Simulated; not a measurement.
# MnO2 (I4/m): magnetic orders compared

Which of a few magnetic orders of MnO2 (I4/m) is lowest at one geometry?

Method: DFT r²SCAN, scalar-relativistic, plane waves, PAW.

## 1. The starting structure

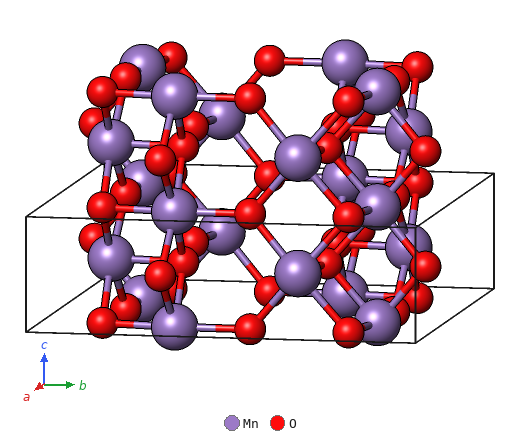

The starting structure, seen slightly off an axis (manganese light purple, oxygen red). 1×1×2 cells are drawn. The cell drawn here is the conventional one.

As a file:

```xyz
12
Lattice="-4.8585 4.8585 1.4254 4.8585 -4.8585 1.4254 4.8585 4.8585 -1.4254" Properties=species:S:1:pos:R:3 pbc="T T T"
Mn    3.2286    1.4759    1.4254
Mn   -1.4759    3.2286    1.4254
Mn    1.6299    3.3826    0.0000
Mn    6.3344    1.6299    0.0000
O     1.9762    1.5119    0.0000
O     3.3466   -2.8823    1.4254
O     2.8823    3.3466    1.4254
O     1.5119    7.7408    0.0000
O     4.4466    1.5919    0.0000
O     3.2666   -0.4120    1.4254
O     0.4120    3.2666    1.4254
O     1.5919    5.2705    0.0000
```

An earlier run at r²SCAN left this cell at 11.216 Å³/atom and 0.00 GPa (10×10×10 mesh).

## 2. Antiferromagnetic, in the cell as typed

input.yaml

```yaml
crystal:
  lattice:
    - [-4.8585134356, 4.8585134356, 1.4254173479]
    - [4.8585134356, -4.8585134356, 1.4254173479]
    - [4.8585134356, 4.8585134356, -1.4254173479]
  atoms:
    - { symbol: Mn, position: [0.6518883321, 0.8322642722, 0.4841526043], spin: 3.0 }
    - { symbol: Mn, position: [0.8322642722, 0.3481116679, 0.18037594], spin: -3.0 }
    - { symbol: Mn, position: [0.3481116679, 0.1677357278, 0.5158473957], spin: 3.0 }
    - { symbol: Mn, position: [0.1677357278, 0.6518883321, 0.81962406], spin: -3.0 }
    - { symbol: O, position: [0.1555979537, 0.203375695, 0.3589736487] }
    - { symbol: O, position: [0.203375695, 0.8444020463, 0.0477777413] }
    - { symbol: O, position: [0.8444020463, 0.796624305, 0.6410263513] }
    - { symbol: O, position: [0.796624305, 0.1555979537, 0.9522222587] }
    - { symbol: O, position: [0.1638242218, 0.4576044016, 0.6214286234] }
    - { symbol: O, position: [0.4576044016, 0.8361757782, 0.2937801798] }
    - { symbol: O, position: [0.8361757782, 0.5423955984, 0.3785713766] }
    - { symbol: O, position: [0.5423955984, 0.1638242218, 0.7062198202] }
basis:
  ecutwfc: 500
  ecutrho_ratio: 4
kpoints:
  mp_grid: { grid: [10, 10, 10] }
hamiltonian:
  xc: r2scan
scf:
  occupations: { method: gaussian, width: 0.05 }
  lower_state_search: "off"
output:
  forces: true
  stress: true
  eigenvalues: true
  populations: true
magnetization:
  spin_polarized: true
```

Run with:

```
$ dft run input.yaml --threads 8 --pin off --max-ram 22528MiB --backend cpu --events-out ev --progress --plain --runs-dir out
```

The program printed:

```text
Warning: RAYON_NUM_THREADS=8 ignored (pool sized by the plan → 8); use --threads N
basis.fft_grid_basis auto: the FFT boxes are laid along the combinations [[1, 1, 0], [0, 1, 0], [0, 0, 1]] of the cell's own vectors, 2.851, 7.017 and 7.017 Å long. The dense box has 24×54×54 points. Along the cell's own vectors, as sized, it would have 54×54×54, 2.25 times as many. Of the 4 symmetry operations that the crystal satisfies within crystal.symmetry.tolerance (time reversal apart; of a slab, those that keep its plane) the dense box along the cell's own vectors carries 4, and the one as laid loses 2 of those. basis.fft_grid_basis: typed keeps the cell's own vectors: state it where this run's energies or levels are differenced outside the engine with another run's, or held beside a run that keeps those vectors.
Engine: dft, aarch64-unknown-linux-gnu
Pseudopotentials: kind: paw
Pseudopotential: Mn, paw, valence charge 15, recommended cutoff 500 eV (meta_gga), Mn.paw
Pseudopotential: O, paw, valence charge 6, recommended cutoff 500 eV (meta_gga), O.paw
Functional definition: r2SCAN
  parameter k0 = 0.174
  parameter k1 = 0.065
  parameter a1 = 4.9479
  exchange = r2scan_x(k0 = k0, k1 = k1, a1 = a1)
  correlation = r2scan_c
Crystal: 12 atoms, lattice volume = 134.589 Å³
Basis set: ecut = 500 eV, 3381 PW (Γ), FFT grids on a1+a2, a2, a3, exchange–correlation on 96×216×216 points (64 copies of the dense FFT grid, shifted against one another)
Bands: 72, of which v1, the nominal top of the filled ones, is band 54 counted from 1 (53 counted from 0)
Symmetry: 4 space group operations
Space group: C2/m (ITA 12), of the structure as read, at distance tolerance 5.1e-5 Å
Magnetic group: BNS 87.77 (UNI 737), of the structure as read, at distance tolerance 5.1e-5 Å
k-points: 282 of 1000
Non-local potential: Mn, projectors of the file, l = 0: 3, l = 1: 2, l = 2: 3, l = 3: 1
Non-local potential: O, projectors of the file, l = 0: 2, l = 1: 2, l = 2: 1
PAW form: soft (Blöchl's): semilocal exchange-correlation on the pseudo side does not see the compensation charge
PAW frozen core: Mn, regenerated for the run's functional (the file was generated under x = pbe(κ = 0.804, μ = 0.2195149727645171), c = pbe(β = 0.06672455060314922))
PAW frozen core: O, regenerated for the run's functional (the file was generated under x = pbe(κ = 0.804, μ = 0.2195149727645171), c = pbe(β = 0.06672455060314922))
PAW one-centre angular grid: Mn, 590 points (default); XC on 160 Gauss nodes
PAW one-centre angular grid: O, 302 points (default); XC on 160 Gauss nodes
Initial density: superposition of atomic densities (chi_scale 0.1, normalization cell, long waves kept (reshape's long-wave potential 0.34 eV rms))
Starting moments: Σ|m| = 12 μB on 4 of 12 sites
Starting magnetic order: altermagnet, d-wave, planar spin-momentum locking; symmetry fixes no spin-degenerate plane through Γ
Initial wavefunctions: pseudopotential atomic-orbital guess
Functional: x = r2scan, c = r2scan; τ floored in thin density (d = 2e-4 eV/Å³)
SCF iter   1: F=-20112.863343 eV  HF=-20170.233150 eV  |F-HF|=5.74e1  |Δ(HF+E_count)|=         —  Δρ=1.08e-1 (↑1.08e-1 ↓1.08e-1)  dr2=6.32e1  dr2_τ=2.59e-1  dr2_m=6.47e-1  M=-0.000 μB ∫|m|=11.294 μB  β_m=0.30  ethr=3.10e-3  ⟨swp⟩=6.7  Hψ=153521  notcnv=0  defer=738
preconditioner: auto → none  [metal: Δε(μ)=0.043 eV  Ē_g=11.035 eV  σ=0.050 eV  W_gap=0.41  n_scr=32 (ndim 8)  ℏωp=27.9 eV  f_vac=0.156  D(μ)=0.60/eV (n_scr^D=0)  sad-step TF]
SCF iter   2: F=-20163.532991 eV  HF=-20166.026614 eV  |F-HF|=2.49e0  |Δ(HF+E_count)|=    4.21e0  Δρ=5.27e-2 (↑5.27e-2 ↓5.27e-2)  dr2=7.29e0  dr2_τ=3.64e-1  dr2_m=1.05e0  M=0.000 μB ∫|m|=12.396 μB  β_m=0.30  ethr=3.10e-3  ⟨swp⟩=3.1  Hψ=88602  notcnv=0  defer=5596
Mixer restart at iter 2: flushing history
preconditioner: auto → Resta (q_TF=auto, 2.630 Å⁻¹)  ε∞=6.4  [insulator: Δε(μ)=0.792 eV  Ē_g=12.002 eV  σ=0.050 eV  W_gap=1.00  n_scr=32 (ndim 8)  ℏωp=27.9 eV  f_vac=0.153  D(μ)=0.00/eV (n_scr^D=0)  ε∞_Penn≈6.4]
spin=Collinear: Resta preconditioning applied to the charge; magnetization (m = ρ↑ − ρ↓) channel mixes plain (no charge-response kernel on spin).
spin-set hold released at iteration 2 (the charge has settled, or the pull on large starting moments outlasts its swing): the magnetisation degrees of freedom join the quasi-Newton model from the next iteration; the mixer history was flushed
SCF iter   3: F=-20166.897214 eV  HF=-20166.607876 eV  |F-HF|=2.89e-1  |Δ(HF+E_count)|=   5.81e-1  Δρ=2.73e-2 (↑2.73e-2 ↓2.73e-2)  dr2=1.83e0  dr2_τ=6.34e-2  dr2_m=5.45e-1  M=0.000 μB ∫|m|=12.290 μB  β_m=0.30  ethr=3.10e-3  ⟨swp⟩=3.6  Hψ=69512  notcnv=0  defer=5848  κ⁻¹=1.0e0(r=1)
SCF iter   4: F=-20167.357175 eV  HF=-20167.067061 eV  |F-HF|=2.90e-1  |Δ(HF+E_count)|=   4.59e-1  Δρ=2.14e-2 (↑2.14e-2 ↓2.14e-2)  dr2=1.11e0  dr2_τ=1.75e-2  dr2_m=3.06e-1  M=0.000 μB ∫|m|=12.309 μB  β_m=0.30  ethr=1.69e-3  ⟨swp⟩=2.1  Hψ=51113  notcnv=0  defer=6806  κ⁻¹=2.8e-2(r=2)
SCF iter   5: F=-20167.763762 eV  HF=-20167.771281 eV  |F-HF|=7.52e-3  |Δ(HF+E_count)|=   7.04e-1  Δρ=5.94e-3 (↑5.94e-3 ↓5.94e-3)  dr2=1.36e-1  dr2_τ=1.79e-3  dr2_m=1.38e-2  M=0.000 μB ∫|m|=12.195 μB  β_m=0.30  ethr=1.03e-3  ⟨swp⟩=3.7  Hψ=75040  notcnv=0  defer=6806  κ⁻¹=6.7e-4(r=3)
SCF iter   6: F=-20167.772494 eV  HF=-20167.765475 eV  |F-HF|=7.02e-3  |Δ(HF+E_count)|=   5.81e-3  Δρ=4.58e-3 (↑4.58e-3 ↓4.58e-3)  dr2=7.31e-2  dr2_τ=8.90e-4  dr2_m=1.22e-2  M=0.000 μB ∫|m|=12.142 μB  β_m=0.30  ethr=1.26e-4  ⟨swp⟩=2.4  Hψ=53245  notcnv=0  defer=6693  κ⁻¹=5.1e-4(r=4)
SCF iter   7: F=-20167.777697 eV  HF=-20167.777340 eV  |F-HF|=3.57e-4  |Δ(HF+E_count)|=   1.19e-2  Δρ=1.78e-3 (↑1.78e-3 ↓1.78e-3)  dr2=2.35e-2  dr2_τ=1.71e-4  dr2_m=9.86e-4  M=0.000 μB ∫|m|=12.029 μB  β_m=0.30  ethr=6.77e-5  ⟨swp⟩=2.2  Hψ=57633  notcnv=0  defer=6693  κ⁻¹=2.0e-4(r=5)
SCF iter   8: F=-20167.780556 eV  HF=-20167.777840 eV  |F-HF|=2.72e-3  |Δ(HF+E_count)|=   5.00e-4  Δρ=1.67e-3 (↑1.67e-3 ↓1.67e-3)  dr2=1.62e-2  dr2_τ=1.18e-4  dr2_m=7.27e-4  M=0.000 μB ∫|m|=12.012 μB  β_m=0.30  ethr=2.18e-5  ⟨swp⟩=1.0  Hψ=36171  notcnv=0  defer=6693  κ⁻¹=4.4e-5(r=6)
SCF iter   9: F=-20167.784181 eV  HF=-20167.782025 eV  |F-HF|=2.16e-3  |Δ(HF+E_count)|=   4.18e-3  Δρ=4.16e-4 (↑4.15e-4 ↓4.16e-4)  dr2=1.44e-3  dr2_τ=1.10e-5  dr2_m=3.44e-5  M=0.000 μB ∫|m|=11.978 μB  β_m=0.30  ethr=1.50e-5  ⟨swp⟩=2.0  Hψ=57699  notcnv=0  defer=6693  κ⁻¹=7.4e-6(r=7)
SCF iter  10: F=-20167.784409 eV  HF=-20167.782838 eV  |F-HF|=1.57e-3  |Δ(HF+E_count)|=   8.13e-4  Δρ=4.91e-4 (↑4.91e-4 ↓4.91e-4)  dr2=6.53e-4  dr2_τ=1.08e-5  dr2_m=1.05e-4  M=0.000 μB ∫|m|=11.973 μB  β_m=0.30  ethr=1.33e-6  ⟨swp⟩=2.0  Hψ=54901  notcnv=0  defer=6684  κ⁻¹=4.1e-6(r=8)
SCF iter  11: F=-20167.784560 eV  HF=-20167.784517 eV  |F-HF|=4.34e-5  |Δ(HF+E_count)|=   1.68e-3  Δρ=1.79e-4 (↑1.78e-4 ↓1.79e-4)  dr2=1.31e-4  dr2_τ=1.32e-6  dr2_m=1.91e-5  M=0.000 μB ∫|m|=11.981 μB  β_m=0.30  ethr=6.05e-7  ⟨swp⟩=2.2  Hψ=70543  notcnv=0  defer=6684  κ⁻¹=5.8e-6(r=8)
SCF iter  12: F=-20167.784619 eV  HF=-20167.784520 eV  |F-HF|=9.87e-5  |Δ(HF+E_count)|=   3.53e-6  Δρ=1.15e-4 (↑1.15e-4 ↓1.15e-4)  dr2=1.90e-5  dr2_τ=6.32e-7  dr2_m=5.07e-6  M=0.000 μB ∫|m|=11.986 μB  β_m=0.30  ethr=1.21e-7  ⟨swp⟩=2.0  Hψ=57110  notcnv=0  defer=6684  κ⁻¹=3.6e-6(r=8)
SCF iter  13: F=-20167.784785 eV  HF=-20167.784780 eV  |F-HF|=5.52e-6  |Δ(HF+E_count)|=   2.59e-4  Δρ=7.12e-5 (↑7.06e-5 ↓7.12e-5)  dr2=2.17e-5  dr2_τ=1.69e-7  dr2_m=4.58e-7  M=0.000 μB ∫|m|=11.987 μB  β_m=0.30  ethr=1.76e-8  ⟨swp⟩=3.0  Hψ=81513  notcnv=0  defer=6684  κ⁻¹=1.2e-5(r=8)
SCF iter  14: F=-20167.784790 eV  HF=-20167.784792 eV  |F-HF|=2.58e-6  |Δ(HF+E_count)|=   1.26e-5  Δρ=3.66e-5 (↑3.64e-5 ↓3.66e-5)  dr2=5.41e-6  dr2_τ=5.73e-8  dr2_m=3.09e-7  M=0.000 μB ∫|m|=11.987 μB  β_m=0.30  ethr=1.76e-8  ⟨swp⟩=2.0  Hψ=50377  notcnv=0  defer=6684  κ⁻¹=2.4e-6(r=8)
SCF iter  15: F=-20167.784792 eV  HF=-20167.784791 eV  |F-HF|=8.87e-7  |Δ(HF+E_count)|=   1.43e-6  Δρ=1.18e-5 (↑1.18e-5 ↓1.17e-5)  dr2=1.78e-7  dr2_τ=6.57e-9  dr2_m=9.50e-8  M=0.000 μB ∫|m|=11.987 μB  β_m=0.30  ethr=5.01e-9  ⟨swp⟩=2.1  Hψ=50358  notcnv=0  defer=6684  κ⁻¹=3.7e-6(r=8)
SCF iter  16: F=-20167.784792 eV  HF=-20167.784791 eV  |F-HF|=4.23e-7  |Δ(HF+E_count)|=   5.96e-7  Δρ=8.31e-6 (↑8.31e-6 ↓8.19e-6)  dr2=1.06e-7  dr2_τ=3.10e-9  dr2_m=4.54e-8  M=0.000 μB ∫|m|=11.987 μB  β_m=0.30  ethr=9.26e-11  ⟨swp⟩=15.0  Hψ=218540  notcnv=0  κ⁻¹=2.8e-6(r=8)
SCF iter  17: F=-20167.784792 eV  HF=-20167.784792 eV  |F-HF|=1.60e-8  |Δ(HF+E_count)|=   4.91e-7  Δρ=3.22e-6 (↑3.00e-6 ↓3.22e-6)  dr2=6.85e-9  dr2_τ=4.03e-10  dr2_m=7.30e-9  M=0.000 μB ∫|m|=11.988 μB  ethr=9.26e-11  ⟨swp⟩=7.0  Hψ=165382  notcnv=0
SCF 1 converged in 17 iterations: F = -20167.784792 eV  dr2 = 6.85e-9
this state was not tested for a lower state beside it, because the mixer in use, unlike msr1, does not test its closes by its own steps (another_mixer; see scf.mixing.algorithm and scf.lower_state_search)
SCF converged after 17 iterations
Magnetization: 0.0000 μB (54.0000 up, 54.0000 down)
Absolute magnetization: 12.0086 μB (∫|ρ↑−ρ↓|, with the PAW one-centre terms)
Spin contamination: 5.9762 ħ² per cell (⟨S²⟩ above its minimum at these occupations)
Per-site moments (μB) at R_I (Å): [(2.4723631855469463, 0.7748665177598528), (-2.4723631807071738, 0.7748665178774206), (2.4723631855469455, 0.7748665177598529), (-2.472363180707175, 0.7748665178774208), (-0.009813452845016573, 0.7828435185034432), (0.009813498402615571, 0.7828435183673781), (-0.009813452845016914, 0.782843518503443), (0.009813498402616047, 0.7828435183673781), (0.04405096177142469, 0.7748665177598528), (-0.044051233471552945, 0.7748665178774206), (0.044050961771425014, 0.7748665177598529), (-0.0440512334715531, 0.7748665178774208)]
Free energy (F): -20167.784792 eV
Harris-Foulkes:  -20167.784792 eV  (|F-HF|=1.60e-8)
Internal energy: -20167.784792 eV  (E = F + TS)
E sigma→0 (E₀):  -20167.784792 eV
Fermi energy:    7.608892 eV
--- Per-component energies (eV) ---
  E_band       = -1639.860361
  E_kinetic    = 2604.174665
  E_local      = -16103.217102  (includes V_loc(G=0)·N_el)
  E_nonlocal   = 1330.559287
  E_hartree    = 6712.002859
  E_xc         = -1024.795024
  E_vxc        = -1488.849690  (∫ρ·V_xc dr)
  E_paw        = -6495.887504  (= ΣΔE_a)
  E_vpaw       = -1504.523265  (= ΣTr[D̂ρ^β])
  E_aug_tail   = 0.008285  (compensation charges beyond the density's cutoff)
  E_vtau       = 97.979208  (kinetic-family band-sum trace: ∫τ·v_τ [+ j·A + Jᵃ·Aᵃ] dr)
  E_ewald      = -7189.242559
  E_core_change = -1.387700  (= ΣΔE_core)
  E_smearing   = -0.000000  (= −TS)
  E_closure    = 0.000000  (closes the sum)
  Σ components = -20167.784792   (vs F -20167.784792, Δ=0.00e0)
--- Forces (eV/Å), atoms counted from 1 ---
  atom   1  Mn    -0.05016897    -0.10105595    -0.00000000
  atom   2  Mn     0.10105875    -0.05016234    -0.00000000
  atom   3  Mn     0.05016897     0.10105595     0.00000000
  atom   4  Mn    -0.10105875     0.05016234     0.00000000
  atom   5  O      0.05705711    -0.00773759    -0.00000000
  atom   6  O      0.00774249     0.05705079    -0.00000000
  atom   7  O     -0.05705711     0.00773759     0.00000000
  atom   8  O     -0.00774249    -0.05705079     0.00000000
  atom   9  O      0.11941073    -0.11180590     0.00000000
  atom  10  O      0.11180503     0.11941771    -0.00000000
  atom  11  O     -0.11941073     0.11180590    -0.00000000
  atom  12  O     -0.11180503    -0.11941771     0.00000000
  max |Σ_I F_I| component: 1.39e-17 eV/Å
--- Stress (GPa, compression-positive) ---
       -1.033823      -0.000096       0.000000
        0.000092      -1.033822      -0.000000
        0.000000      -0.000000      -1.120968
  P = ⅓ Tr σ = -1.0629 GPa (-10.629 kbar)
--- Band table (eV; the first three rows and the last of 564) ---
  k-point 0 ↑: bands = ["-77.9782", "-77.9697", "-74.0032", "-73.9932", "-45.4534", "-45.4233", "-45.4062", "-45.3973", "-45.3771", "-45.3682", "-41.5256", "-41.4909", "-41.4702", "-41.4276", "-41.3511", "-41.3328", "-13.5440", "-12.8450", "-12.2955", "-12.2176", "-11.6405", "-11.5189", "-11.5059", "-11.4770", "-0.0617", "0.3419", "0.5772", "1.0163", "1.0630", "1.3637", "1.6958", "1.8453", "2.0199", "2.2417", "2.2955", "2.6254", "2.8660", "3.2242", "3.5322", "3.9299", "3.9550", "4.1667", "4.3698", "4.6235", "5.0035", "5.2335", "5.3429", "5.3757", "5.6724", "5.7384", "5.7424", "5.8377", "6.2775", "6.4689", "8.5342", "8.7665", "8.8119", "9.0947", "9.4544", "9.5293", "10.0577", "10.1491", "10.3728", "10.5123", "10.9861", "11.5322", "11.5991", "11.9152", "14.8955", "17.6506", "18.3035", "18.5150"]
[... 3 lines left out ...]
--- Löwdin populations: 12 sites ---
  site symbol       q [e]    m [muB]
     0     Mn     13.5351     2.7634
     1     Mn     13.5351    -2.7634
     2     Mn     13.5351     2.7634
     3     Mn     13.5351    -2.7634
     4      O      6.6393     0.0084
     5      O      6.6393    -0.0084
     6      O      6.6393     0.0084
     7      O      6.6393    -0.0084
     8      O      6.7141     0.0581
     9      O      6.7141    -0.0581
    10      O      6.7141     0.0581
    11      O      6.7141    -0.0581
  spilling = 0.004129 (of n_electrons = 108.000000)
```

It took 4.8 min on 8 threads of Arm Neoverse N1, shared host; peak memory 4.3 GiB.

This gives: volume 11.216 Å³/atom, pressure -1.06 GPa, mesh gap 1.43 eV, moments in the atoms' spheres Mn 2.47, -2.47 μB.

In this order, neighbours among magnetic atoms: 4 of 4 parallel, 0 of 4 parallel (shell by shell, nearest first).

(Part 1 of 3 ends here.)
